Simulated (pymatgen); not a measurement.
# MnH₂O₂: X-ray and neutron lines compared

MnH₂O₂ in the monoclinic space group Cm; a = 5.741 Å, b = 3.317 Å, c = 4.627 Å and β = 90.1° (computed by DFT). The two patterns below are simulations from the same structure, for X-rays of 1.0777 Å and neutrons of 1.594 Å (without magnetic scattering). The axis d doesn’t depend on the wavelength, so lines of the same planes stand at the same place.

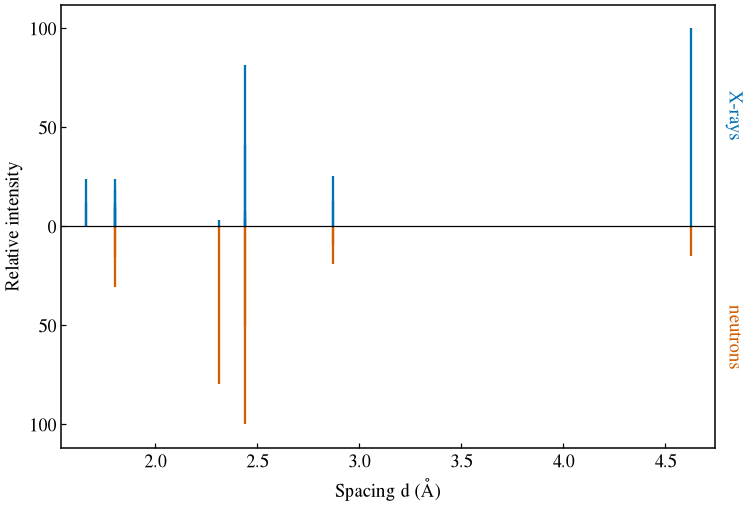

In the range that both cover, (001) (d = 4.627 Å) is the strongest line with X-rays and (111̄) (d = 2.441 Å) with neutrons. (111̄) goes from 8 % with X-rays to 100 % with neutrons. (001) goes from 100 % with X-rays to 15 % with neutrons. X-rays scatter from electrons, so Mn with 25 of them outweighs H with 1, and the atoms' scattering falls off towards small d. Neutrons scatter from nuclei, without such a fall-off, and with scattering lengths that have nothing to do with the number of electrons: −3.7 fm for Mn, 5.8 fm for O and −3.7 fm for H. The negative sign of Mn and H means a phase opposite to that of the other nuclei. The X-ray pattern was computed with B factors of 0.6 to 1.0 Å², the neutron pattern with the atoms at rest. Both patterns are scaled to their strongest line in the range shown; lines under about 1 % are missing. The structure is taken as given: this run doesn't tell whether it is the form that the compound takes at room conditions.

What the underlying runs cost (pymatgen, MnH2O2), all on 1 thread of Arm Neoverse V1, shared host:

| run | wall time |
| --- | --- |
| X-ray powder pattern | 2.2 s |
| neutron powder pattern | 1.5 s |
